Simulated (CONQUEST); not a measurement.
Single-point calculation, with input and output: BN

- system: BN (P6₃mc, 8 atoms in the cell)
- method: Kohn-Sham DFT of a periodic cell, PBEsol, PseudoDojo NC PBEsol, no spin polarisation (CONQUEST 1.3)

The structure derives from a Materials Project entry.

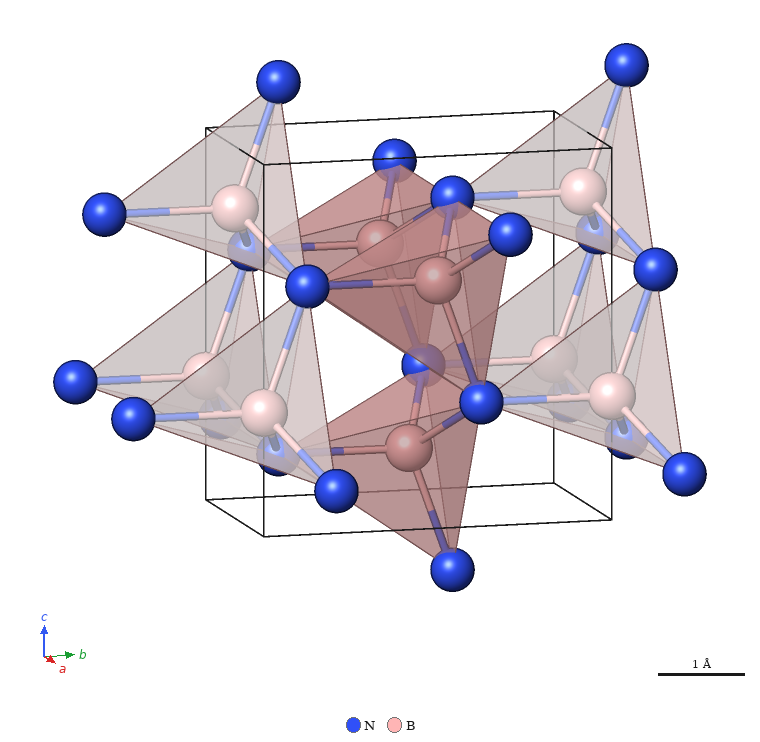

*The input geometry (polyhedral view of the cell of the calculation, seen slightly off an axis; polyhedra are completed across the faces of the cell). An atom can appear more than once, as a periodic image.*

## The input
```
IO.Title BN
IO.Coordinates coords.dat
IO.FractionalAtomicCoords T
IO.Iprint 2
IO.Iprint_init 1
General.NumberOfSpecies 2
General.PseudopotentialType hamann
AtomMove.TypeOfRun static
AtomMove.FullStress T
Grid.GridCutoff 150
DM.SolutionMethod diagon
Diag.MPMesh T
Diag.GammaCentred T
Diag.MPMeshX 10
Diag.MPMeshY 6
Diag.MPMeshZ 6
Diag.kT 0.00183747
minE.SCTolerance 1e-6
SC.MaxIters 100
IO.AtomChargeOutput T
IO.DumpChargeDensity T
IO.DumpESPot T
%block ChemicalSpeciesLabel
1 14.010 N
2 10.810 B
%endblock
```

Run on 1 thread of Intel Xeon @ 2.50GHz (Skylake/Cascade Lake), 189 GiB of memory available, shared host.

Run as:
```bash
OMP_NUM_THREADS=1 Conquest
```

## Log
```
Simulation cell dimensions:     4.8262 a0 x     7.9876 a0 x     8.3593 a0

      Atomic coordinates (a0)
         Atom         X         Y         Z  Species
            1    0.0000    1.0007    5.5729        1
            2    2.4131    1.0007    1.3932        1
            3    0.0000    4.9945    2.7864        1
            4    2.4131    4.9945    6.9661        1
            5    0.0000    3.9916    5.5729        2
            6    2.4131    3.9916    1.3932        2
            7    0.0000    7.9854    2.7864        2
            8    2.4131    7.9854    6.9661        2

         Monkhorst-Pack mesh:  10 x   6 x   6 gamma-centred
        This calculation includes non-local pseudopotentials,
         with a maximum core radius of      6.81425162

    Job title: BN
    Job to be run: static calculation

    Ground state search:
      Support functions represented with PAO basis
      1:1 PAO to SF mapping
      Non-spin-polarised electrons
      Solving for the K matrix using diagonalisation
      Using Fermi-Dirac smearing

    Integration grid size:     32 x   48 x   48

    Integration grid spacing:  0.151 a0 x 0.166 a0 x 0.174 a0

    Number of species:  2
    --------------------------------------------------------
    |   #  mass (au)  Charge (e)  SF Rad (a0)  NSF  Label  |
    --------------------------------------------------------
    |   1     14.010       5.000        5.747   13  N      |
    |   2     10.810       3.000        7.140   13  B      |
    --------------------------------------------------------
          SCF tolerance:                 0.00000100
          SCF iterations:               100

    LibXC version:  6. 2. 2
    Using the GGA functional Perdew, Burke & Ernzerhof SOL
    Using the GGA functional Perdew, Burke & Ernzerhof SOL

           radial cut-off to be used is taken to be max PAO cut-off radius for this species:    5.483972

           greatest ang. mom. for making density from PAOs:  2

           radial cut-off to be used is taken to be max PAO cut-off radius for this species:    6.814252

           greatest ang. mom. for making density from PAOs:  2
    Minimum blocs/proc is     1152. Maximum blocs/proc is     1152
    set_atom_dens: In set_atomic_density, electrons :      32.000000000000
 matrix_size & matrix_size_padH =          104         104

    Screened ion int: energy:     -35.443642106034 Ha

    new_SC_potl: Starting.  Tolerance:  0.10000E-05

    PulayMixSC: Starting Pulay mixing, A_up =  0.500 A_dn =  0.500
    PulayMixSC: Spin non-polarised calculation.
          Harris-Foulkes Energy            :       -53.560843023963358 Ha
          (TS=0 as O(N) or entropic contribution is negligible)
          DFT Total Energy                 :       -53.334530143104644 Ha
          Total number of electrons        :        31.999999999999456
    PulayMixSC: Pulay iteration     1 residual:              0.88639E-02
          Harris-Foulkes Energy            :       -53.455874367953498 Ha
          (TS=0 as O(N) or entropic contribution is negligible)
          DFT Total Energy                 :       -53.438667102986159 Ha
          Total number of electrons        :        32.000001090503716
    PulayMixSC: Pulay iteration     2 residual:              0.33580E-02
          Harris-Foulkes Energy            :       -53.447130450057372 Ha
          (TS=0 as O(N) or entropic contribution is negligible)
          DFT Total Energy                 :       -53.445576685629220 Ha
          Total number of electrons        :        32.000000000060417
    PulayMixSC: Pulay iteration     3 residual:              0.13384E-02
          Harris-Foulkes Energy            :       -53.445851446969669 Ha
          (TS=0 as O(N) or entropic contribution is negligible)
          DFT Total Energy                 :       -53.445843686971912 Ha
          Total number of electrons        :        31.999999223468571
    PulayMixSC: Pulay iteration     4 residual:              0.12770E-03
          Harris-Foulkes Energy            :       -53.445845579459203 Ha
          (TS=0 as O(N) or entropic contribution is negligible)
          DFT Total Energy                 :       -53.445844923496281 Ha
          Total number of electrons        :        31.999999007632280
    PulayMixSC: Pulay iteration     5 residual:              0.18998E-04
          Harris-Foulkes Energy            :       -53.445845233332278 Ha
          (TS=0 as O(N) or entropic contribution is negligible)
          DFT Total Energy                 :       -53.445845172714620 Ha
          Total number of electrons        :        31.999998974233993
    PulayMixSC: Pulay iteration     6 residual:              0.53336E-05
          Harris-Foulkes Energy            :       -53.445845196897672 Ha
          (TS=0 as O(N) or entropic contribution is negligible)
          DFT Total Energy                 :       -53.445845196929376 Ha
          Total number of electrons        :        31.999998980157109
    PulayMixSC: Pulay iteration     7 residual:              0.26836E-06
    PulayMixSC: Reached SCF tolerance of  0.26836E-06 after      7 iterations
      | Number of electrons      =        31.999999
      |* band energy as 2Tr[K.H] =       -18.867251085186503 Ha
      |  screened ion-ion energy =       -35.443642106033941 Ha
      |  Ha correction           =        -1.578600186832708 Ha
      |  XC correction           =         2.443645138219693 Ha
      |* Harris-Foulkes energy   =       -53.445845196897672 Ha
      |* DFT total energy        =       -53.445845196929376 Ha
      |  estimated accuracy      =         0.000000000031704 Ha

    force: Forces on atoms (Ha/a0)
    force:  Atom   X              Y              Z
    force:     1   0.0000000000   0.0002509118  -0.0000096968
    force:     2  -0.0000000000   0.0002509118  -0.0000096968
    force:     3   0.0000000000   0.0002509118   0.0000096968
    force:     4  -0.0000000000   0.0002509118   0.0000096968
    force:     5  -0.0000000000  -0.0002660922   0.0000090121
    force:     6  -0.0000000000  -0.0002660922   0.0000090121
    force:     7  -0.0000000000  -0.0002660922  -0.0000090121
    force:     8  -0.0000000000  -0.0002660922  -0.0000090121

    force: Maximum force :        0.00026609(Ha/a0) on atom         8 in y direction
    force: Force Residual:        0.00025878 Ha/a0
    force: Total stress:          3.46065073     0.00000000     0.00000000 GPa
                            -0.00000000     3.13522383     0.00000000
                             0.00000000     0.00000000     3.11043833
    force: Average pressure:     -3.23543763 GPa

    force: Finished force
    get_E_and_F: Change in energy during last step of electronic optimisation:  0.36435E-07

    BIBLIOGRAPHY: Please consider citing the following references in the conquest.bib file

    CONQUEST:         Bowler2002pt, Miyazaki2004, Nakata2020
    Basis:            Bowler2019
    DM:               Bowler:2006xr
    Pseudopotentials: Hamann2013, Bowler2019
    XC references from LibXC:
```

## File coords.dat
```
    4.8262463866     0.0000000000     0.0000000000
    0.0000000000     7.9875983185     0.0000000000
    0.0000000000     0.0000000000     8.3593039512
8
  0.0000000000   0.1252760000   0.6666666670 1 T T T
  0.5000000000   0.1252760000   0.1666666670 1 T T T
  0.0000000000   0.6252760000   0.3333333330 1 T T T
  0.5000000000   0.6252760000   0.8333333330 1 T T T
  0.0000000000   0.4997240000   0.6666666670 2 T T T
  0.5000000000   0.4997240000   0.1666666670 2 T T T
  0.0000000000   0.9997240000   0.3333333330 2 T T T
  0.5000000000   0.9997240000   0.8333333330 2 T T T
```

## Key numbers

- outcome: converged
- space group (tolerance 0.01 Å): P6₃mc (186)
- electrons treated: 32
- free energy: −1454.3355 eV
- gap on the k-point mesh: 5.14 eV
- pressure: −3.24 GPa
- largest force (length of the vector): 0.014 eV/Å
- wall time: 11 min
- peak memory: 1.1 GiB
